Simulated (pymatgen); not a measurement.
# RbCdF₃ seen with X-rays and with neutrons

RbCdF₃ (space group Pm3̄m, No. 221), a = 4.425 Å (computed by DFT). The two patterns below are simulations from the same structure, for Mo Kα radiation (0.7107 Å) and neutrons of 2.0775 Å (without magnetic scattering). The axis Q = 4π sin θ/λ doesn’t depend on the wavelength, so lines of the same planes stand at the same place.

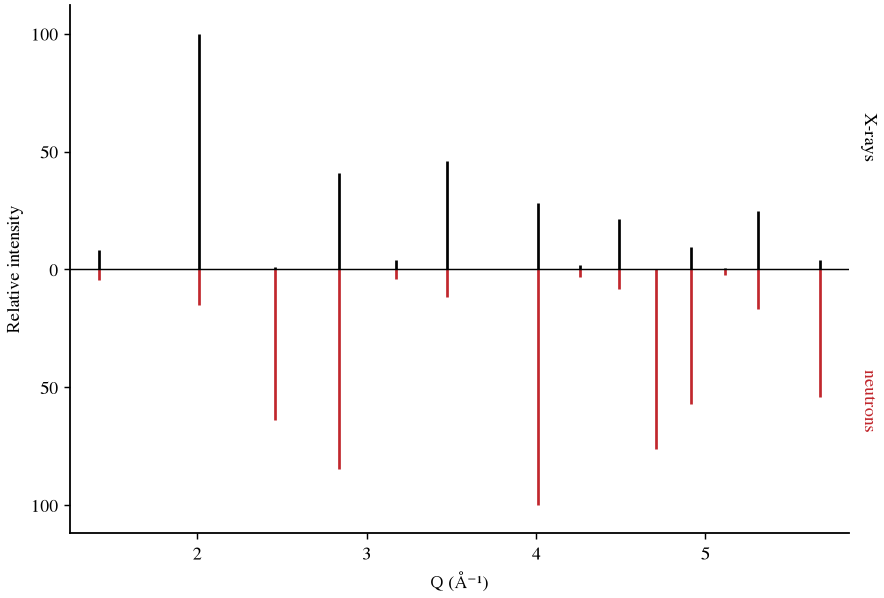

In the range that both cover, (110) (d = 3.129 Å) is the strongest line with X-rays and (220) (d = 1.565 Å) with neutrons. (220) goes from 28 % with X-rays to 100 % with neutrons. (110) goes from 100 % with X-rays to 15 % with neutrons. X-rays scatter from electrons, so Cd with 48 of them outweighs F with 9, and the atoms' scattering falls off towards high Q. Neutrons scatter from nuclei, without such a fall-off, and with scattering lengths that have nothing to do with the number of electrons: 4.9 fm for Cd, 7.1 fm for Rb and 5.7 fm for F. Both patterns are scaled to their strongest line in the range shown; lines under about 0.5 % are missing. The structure is taken as given: this run doesn't tell whether it is the form that the compound takes at room conditions.

Wall times of the underlying runs (pymatgen, RbCdF3), all on 1 thread of Arm Neoverse V1, shared host:

| run | wall time |
| --- | --- |
| X-ray powder pattern | 1.5 s |
| neutron powder pattern | 1.5 s |
